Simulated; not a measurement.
# The AlN/GaN superlattice along [001]: levels across the interface, part 3 of 3

Wanted: how the levels line up in the AlN/GaN superlattice along [001].

DFT, LDA, plane-wave PAW, default files, scalar-relativistic.

So far. Step 3 (Bands by layer): The largest force component on a free atom is 0.001 eV/Å, so the atoms are at rest for these settings too.

## Step 4: An end member: AlN

System of this step: AlN. It takes space group I-4m2 (No. 119, tetragonal). Conventional cell: a = 3.162 Å, b = 3.162 Å, c = 4.184 Å, α = 90.00°, β = 90.00°, γ = 90.00°. Nearest to Al lie 4 N at 1.90 Å. N has 4 Al at 1.90 Å nearest. Farther neighbours and most contacts between anions are not listed.

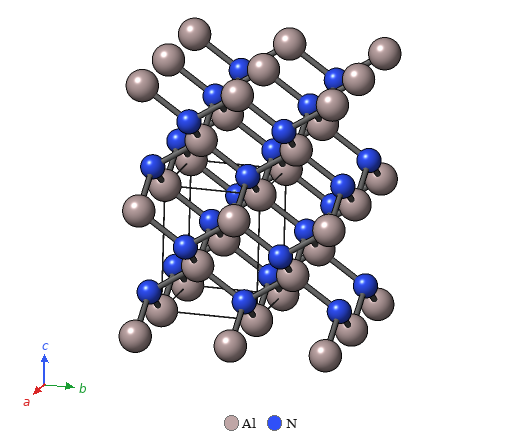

The cell of this step (aluminium light grey, nitrogen blue). 2×2×2 cells are drawn. Some periodic images of atoms are drawn too.

The pure end member fixes one end of the scale.

input.yaml

```yaml
crystal:
  lattice:
    - [3.1623566695, 0.0, 0.0]
    - [0.0, 3.1623566695, 0.0]
    - [0.0, 0.0, 4.1838399121]
  atoms:
    - { symbol: Al, position: [0.0, 0.0, 0.0] }
    - { symbol: "N", position: [0.5, 0.0, 0.25] }
    - { symbol: Al, position: [0.5, 0.5, 0.5] }
    - { symbol: "N", position: [0.0, 0.5, 0.75] }
kpoints:
  mp_grid: { grid: [10, 10, 8] }
scf:
  occupations: { method: fermi_dirac, width: 0.02 }
  n_extra_bands: 8
hamiltonian:
  xc: lda
  pseudopotentials: { kind: paw }
output:
  forces: true
  stress: true
  write_potential: true
  volumetric_format: []
  dos:
    projected: true
    de: 0.05
    e_range: [-30, 12]
    nscf_kmesh: { grid: [14, 14, 12] }
```

The run is started by

```sh
> dft run input.yaml --threads 3 --pin off --max-ram 8192MiB --backend cpu --events-out ev --progress --plain --runs-dir out
```

Numbers of over 12 decimals in the logs are rounded to 6 here.

What it wrote:

```text
[...]
Crystal: 4 atoms, lattice volume = 41.840 Å³
Basis set: ecut = 420 eV, 821 PW (Γ)
Bands: 16, of which v1, the nominal top of the filled ones, is band 8 counted from 1 (7 counted from 0)
Symmetry: 16 space group operations
[...]
k-points: 105 of 800 (time reversal used)
[...]
SCF iter   1: F=—  HF=-1779.576763 eV  |F-HF|=—  |Δ(HF+E_count)|=         —  Δρ=8.93e-3  dr2=3.84e-2  ethr=1.77e-3  ⟨swp⟩=5.9  Hψ=9948  notcnv=0
[...]
SCF iter   6: F=-1779.565062 eV  HF=-1779.565062 eV  |F-HF|=2.96e-12  |Δ(HF+E_count)|=  4.34e-10  Δρ=2.07e-7  dr2=1.31e-11  ethr=2.45e-11  ⟨swp⟩=7.8  Hψ=9625  notcnv=0
SCF 1 converged in 6 iterations: F = -1779.565062 eV  dr2 = 1.31e-11
[...]
SCF converged after 6 iterations
Free energy (F): -1779.565062 eV
[...]
Internal energy: -1779.565062 eV  (E = F + TS)
E sigma→0 (E₀):  -1779.565062 eV
Fermi energy:    8.269817 eV
[...]
--- Stress (GPa, compression-positive) ---
       -7.219824       0.000000      -0.000000
        0.000000      -7.219824       0.000000
        0.000000      -0.000000       0.153898
  P = ⅓ Tr σ = -4.7619 GPa (-47.619 kbar)
--- Band table (eV; the first three rows and the last of 105) ---
  k-point 0: bands = [... 4 lower, 4.5060, 6.5716, 6.5716, 6.8149, 9.7236, 10.8221, 14.3461, 18.9225, ... 4 higher]
  k-point 1: bands = [... 4 lower, 4.5705, 6.4363, 6.4741, 6.4741, 10.0112, 11.2384, 14.4679, 18.6144, ... 4 higher]
  k-point 2: bands = [... 4 lower, 4.7589, 5.6185, 6.2065, 6.2065, 10.8050, 12.1044, 14.8301, 17.8748, ... 4 higher]
  k-point 104: bands = [... 4 lower, 3.1406, 3.1406, 3.8895, 3.8895, 13.0826, 13.0826, 17.8313, 17.8313, ... 4 higher]
```

Elapsed: 10 s, on 3 threads of Intel Xeon at 2.80GHz (Skylake/Cascade Lake), shared host; peak memory 0.39 GiB.

This step gave:

```
free energy                                    : -1779.5651 eV
Fermi energy                                   : 8.270 eV
symmetry operations                            : 16
pressure                                       : -4.762 GPa
gap on the k-mesh                              : 2.909 eV
share of occupied states in no projected shell : 0.0068 of the occupied states in the window
```

Maxima picked by a test of local sharpness, so broad peaks and shoulders can be missing; peaks within 0.45 eV of a curve's cut are left out. Valence peaks, by row:

```
photon energy (eV)  binding energy (eV)  height (% of the maximum within 13 eV)  main shell  its share (%)
              21.2                4.693                                   66.53        N 2p          98.29
              21.2                3.493                                    32.2        N 2p          98.89
              21.2                0.993                                     100        N 2p          99.68
               150                12.39                                     100        N 2s          93.29
               150                4.693                                   52.96        N 2p          73.63
               150                3.493                                   24.62        N 2p          77.14
               150                1.593                                   59.48        N 2p          91.15
               150                0.993                                   62.82        N 2p          94.62
              1487                12.39                                     100        N 2s          94.91
              1487                4.693                                   23.95       Al 3s          51.48
              1487                3.543                                   8.732        N 2s          35.63
              1487                1.693                                   10.74        N 2p          52.85
              5950                12.39                                     100        N 2s          94.72
              5950                4.693                                   27.42       Al 3s           72.3
              5950                3.543                                   8.574       Al 3s          54.22
              5950                2.993                                   8.603       Al 3s          60.78
              9252                12.39                                     100        N 2s          94.49
              9252                4.743                                   29.36       Al 3s          76.89
              9252                3.543                                   8.888       Al 3s          58.82
              9252                2.993                                   8.942       Al 3s          65.75
```

From the valence-band maximum. Planar mean, electrostatic potential against z:

```csv
z (Å),"planar mean, electrostatic potential (eV)"
0.00,-1.90
0.28,-2.17
0.42,-2.76
0.70,-4.59
0.98,-5.59
1.26,-5.24
1.39,-4.59
1.67,-2.76
1.95,-1.97
2.09,-1.90
2.37,-2.17
2.65,-3.69
2.79,-4.59
3.07,-5.59
3.35,-5.24
3.63,-3.69
3.77,-2.76
4.04,-1.97
```

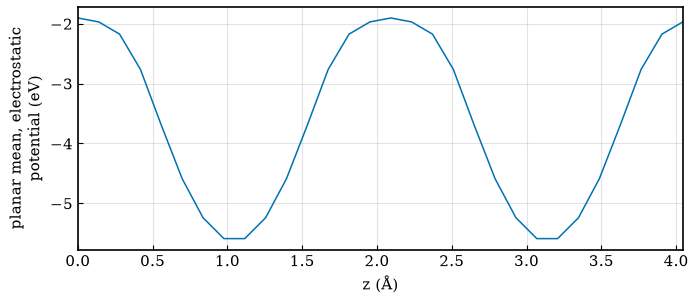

Planar mean, electrostatic potential, plotted against z.

Recipe: projected DOS times atomic cross section and asymmetry factor (linear light, 54.7° from the polarisation), occupied states only, Fermi edge at 300 K, a Lorentzian width of 0.1 eV growing by 0 eV per eV of binding energy, and a resolution of 0.15 eV. Curves are cut 10 eV under the photon energy, above any shell that the free atom's threshold puts out of reach, or at the lower edge of the window: 11.2 eV at 21.2 eV, 16.4 eV at 150 eV, 16.4 eV at 1486.7 eV, 16.4 eV at 5950 eV and 16.4 eV at 9251.7 eV. Matrix elements of the solid and inelastic losses aren't modelled, nor non-dipole terms, which matter above 3 keV.

How the area divides among the shells (%):

| shell | 21.2 eV | 150 eV | 1486.7 eV | 5950 eV | 9251.7 eV |
| --- | --- | --- | --- | --- | --- |
| Al 3s | 0.4 | 3.6 | 16.9 | 27.3 | 30.2 |
| Al 3p | 0.4 | 5.6 | 4.7 | 2.1 | 1.5 |
| N 2s | 0.0 | 36.3 | 67.7 | 67.9 | 66.6 |
| N 2p | 99.2 | 54.5 | 10.8 | 2.7 | 1.7 |

Cross sections used, in Mb an electron:

| shell | 21.2 eV | 150 eV | 1486.7 eV | 5950 eV | 9251.7 eV |
| --- | --- | --- | --- | --- | --- |
| Al 3s | 0.15 | 0.028 | 3.5e-4 | 1.0e-5 | 2.9e-6 |
| Al 3p | 0.070 | 0.018 | 4.0e-5 | 3.1e-7 | 5.9e-8 |
| N 2s | - | 0.12 | 5.8e-4 | 1.0e-5 | 2.6e-6 |
| N 2p | 3.1 | 0.053 | 2.8e-5 | 1.2e-7 | 2.1e-8 |

## Step 5: An end member: GaN

System of this step: GaN. Symmetry: I-4m2, No. 119, tetragonal system. The conventional cell has a = 3.162 Å, b = 3.162 Å, c = 4.439 Å, α = 90.00°, β = 90.00°, γ = 90.00°. Nearest to Ga lie 4 N at 1.93 Å. Nearest to N lie 4 Ga at 1.93 Å. Farther neighbours and most contacts between anions are not listed.

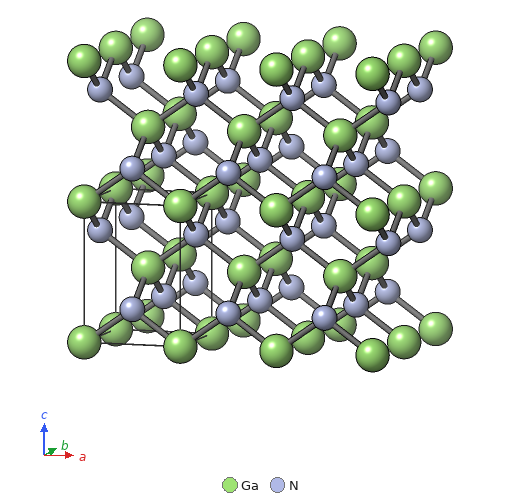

The cell of this step (gallium green, nitrogen light blue). 3×2×2 cells are drawn. Some periodic images of atoms are drawn too.

The pure end member fixes one end of the scale.

input.yaml, the sections that differ from step 4:

```yaml
crystal:
  lattice:
    - [3.1623566695, 0.0, 0.0]
    - [0.0, 3.1623566695, 0.0]
    - [0.0, 0.0, 4.4389202544]
  atoms:
    - { symbol: Ga, position: [0.0, 0.0, 0.0] }
    - { symbol: "N", position: [0.5, 0.0, 0.25] }
    - { symbol: Ga, position: [0.5, 0.5, 0.5] }
    - { symbol: "N", position: [0.0, 0.5, 0.75] }
output:
  forces: true
  stress: true
  write_potential: true
  volumetric_format: []
  dos:
    projected: true
    de: 0.05
    e_range: [-30, 12]
    nscf_kmesh: { grid: [14, 14, 10] }
# kpoints, scf, hamiltonian: as in step 4
```

What it wrote:

```text
[...]
Crystal: 4 atoms, lattice volume = 44.391 Å³
Basis set: ecut = 420 eV, 855 PW (Γ)
Bands: 26, of which v1, the nominal top of the filled ones, is band 18 counted from 1 (17 counted from 0)
Symmetry: 16 space group operations
[...]
k-points: 105 of 800 (time reversal used)
[...]
SCF iter   1: F=—  HF=-8164.187039 eV  |F-HF|=—  |Δ(HF+E_count)|=         —  Δρ=1.30e-2  dr2=7.09e-2  ethr=1.77e-3  ⟨swp⟩=5.2  Hψ=11040  notcnv=0  defer=1
[...]
SCF iter   6: F=-8164.165844 eV  HF=-8164.165844 eV  |F-HF|=1.54e-9  |Δ(HF+E_count)|=   9.49e-9  Δρ=4.19e-6  dr2=5.05e-9  ethr=2.78e-10  ⟨swp⟩=10.7  Hψ=16236  notcnv=0
SCF 1 converged in 6 iterations: F = -8164.165844 eV  dr2 = 5.05e-9
[...]
SCF converged after 6 iterations
Free energy (F): -8164.165844 eV
[...]
Internal energy: -8164.165844 eV  (E = F + TS)
E sigma→0 (E₀):  -8164.165844 eV
Fermi energy:    10.737490 eV
[...]
--- Stress (GPa, compression-positive) ---
       -1.098381       0.000000      -0.000000
        0.000000      -1.098381       0.000000
        0.000000       0.000000      -0.138189
  P = ⅓ Tr σ = -0.7783 GPa (-7.783 kbar)
--- Band table (eV; the first three rows and the last of 105) ---
  k-point 0: bands = [... 14 lower, 6.8749, 9.7451, 9.7451, 9.7803, 11.6867, 12.9897, 16.3284, 20.0517, ... 4 higher]
  k-point 1: bands = [... 14 lower, 6.9667, 9.2599, 9.6072, 9.6072, 12.2206, 13.1446, 16.3927, 19.6811, ... 4 higher]
  k-point 2: bands = [... 14 lower, 7.2324, 8.3266, 9.2363, 9.2363, 13.1598, 13.5744, 16.5600, 18.8226, ... 4 higher]
  k-point 104: bands = [... 14 lower, 5.8772, 5.8772, 5.9105, 5.9105, 15.9749, 15.9749, 18.3000, 18.3000, ... 4 higher]
```

Elapsed: 15 s, on 3 threads; peak memory 0.45 GiB.

Numbers from this step:

- free energy: -8164.1658 eV
- Fermi energy: 10.74 eV
- pressure: -0.7783 GPa
- gap on the k-mesh: 1.906 eV
- share of occupied states in no projected shell: 0.0015 of the occupied states in the window

This run's widths, added to any smearing of the DOS itself: Gaussian 0.2 eV, Lorentzian 0.2 eV plus 0.08 an eV of depth. Intensity against binding energy, zero at the valence-band maximum; values in % of the maximum within 13 eV:

```
binding energy (eV)  21.2 eV  60 eV  400 eV  1486.7 eV  8047.8 eV
                0.0     14.4   4.25   0.718      0.755       1.76
                2.5     86.7   23.6    2.70       3.70       17.5
                5.0     24.8   8.48    2.08       3.30       22.5
                7.5     7.15   3.99    2.18       2.63       10.1
               10.0    0.996   6.98    6.42       6.72       9.47
               12.5        -   56.1    55.1       55.9       63.6
               15.0        -   35.3    32.2       34.8       57.0
               17.5        -   4.80    4.45       4.74       7.48
```

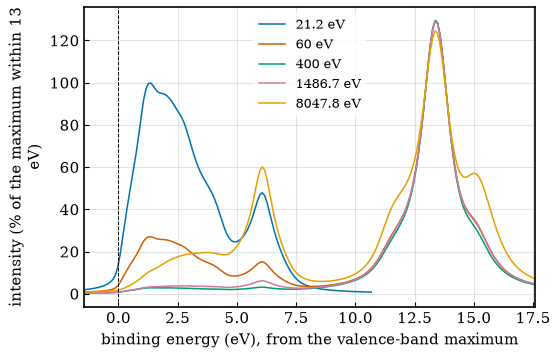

Intensity against binding energy.

From the valence-band maximum. The planar mean, electrostatic potential by z:

```
z (Å)  planar mean, electrostatic potential (eV)
 0.00                                      -4.32
 0.44                                      -3.86
 0.89                                      -5.14
 1.48                                      -4.66
 1.92                                      -3.99
 2.37                                      -4.25
 2.81                                      -4.15
 3.40                                      -5.51
 3.85                                      -4.15
 4.29                                      -4.25
```

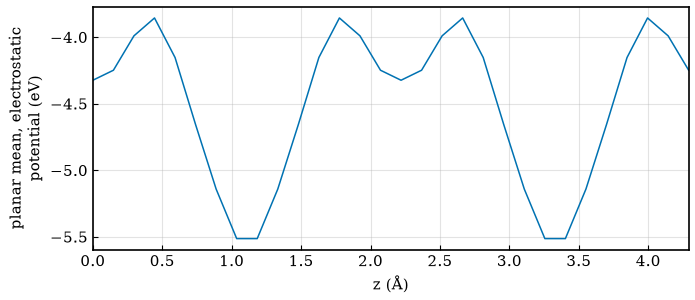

Planar mean, electrostatic potential against z.

The spectra weight each projected shell by its atomic cross section (Dirac–Hartree–Slater) and angular factor, for unpolarised light with the analyser at 54.7° from the beam. Broadening, on top of any smearing of the DOS itself: a Gaussian of 0.2 eV and a Lorentzian of 0.2 eV plus 0.08 times the binding energy (full widths), Fermi edge at 300 K. Curves are cut 10 eV under the photon energy, above any shell that the free atom's threshold puts out of reach, or at the lower edge of the window: 10.7 eV at 21.2 eV, 17.6 eV at 60 eV, 17.6 eV at 400 eV, 17.6 eV at 1486.7 eV and 17.6 eV at 8047.8 eV. Dipole terms alone, which is rough above 3 keV; no background, satellites or final-state effects.

How the area divides among the shells (%):

```
shell  21.2 eV  60 eV  400 eV  1486.7 eV  8047.8 eV
Ga 4s      0.0    0.5     0.5        2.9       31.2
Ga 4p      2.4    0.2     0.5        1.9        6.5
Ga 3d      0.0   69.6    95.2       89.6       49.2
 N 2s      0.0    5.3     2.5        4.8       12.7
 N 2p     97.5   24.5     1.3        0.7        0.4
```

Cross sections used, in Mb an electron:

| shell | 21.2 eV | 60 eV | 400 eV | 1486.7 eV | 8047.8 eV |
| --- | --- | --- | --- | --- | --- |
| Ga 4s | 0.0091 | 0.060 | 0.0054 | 5.8e-4 | 1.6e-5 |
| Ga 4p | 0.35 | 0.013 | 0.0027 | 2.1e-4 | 1.9e-6 |
| Ga 3d | - | 0.76 | 0.083 | 0.0015 | 2.2e-6 |
| N 2s | - | 0.42 | 0.016 | 5.8e-4 | 4.1e-6 |
| N 2p | 3.1 | 0.61 | 0.0026 | 2.8e-5 | 3.6e-8 |

## Step 6: Outcome

| Property | Result |
| --- | --- |
| valence top of GaN above that of AlN | +0.62 eV (mean potential over one period in the middle of each side, tied to the strained bulks) |
| gaps of the strained bulks | AlN 2.91 eV, GaN 1.91 eV |

In words: The valence top of GaN above that of AlN comes to +0.62 eV. Step by step: the mean potential in the middle of the AlN side and of the GaN side, each less its bulk's mean potential counted from that bulk's valence top, puts the two valence tops at -0.37 and +0.25 eV on the superlattice's scale. A full set of core levels wasn't obtained in this session. At 21.2 eV the valence spectrum has its highest listed peaks within 10.8 eV at 1.5 eV (N 2p), 5.1 eV (N 2p) and 5.8 eV (N 2p). The shell named is the one with most of the intensity, cross sections included, not always the one with most states there. In the main run, from 1486.7 eV towards hard X-rays the Ga 4s share grows by 17 points, as its cross section falls more slowly with photon energy than those of the shells it gains on. Semilocal functionals put filled localised shells such as Ga 3d too near the top of the filled states. The offset carries the semilocal error of both valence tops and lacks spin–orbit coupling, and each side is only a few planes thick. Semilocal gaps are too small as a rule.

[Logs are printed without paths, hosts, clocks, repeated set-up lines and the standing remarks that a program may print on its own settings, such as how far it seeks lower states.]

[Hosts, paths, dates, database ids (printed as entryN), source tags and the programs' standing remarks are cut or masked in the printed files.]

[Maps of the electrostatic potential energy from the program leave out the sawtooth potential of an applied field or a dipole correction, so their vacuum need not be flat; work functions include it.]
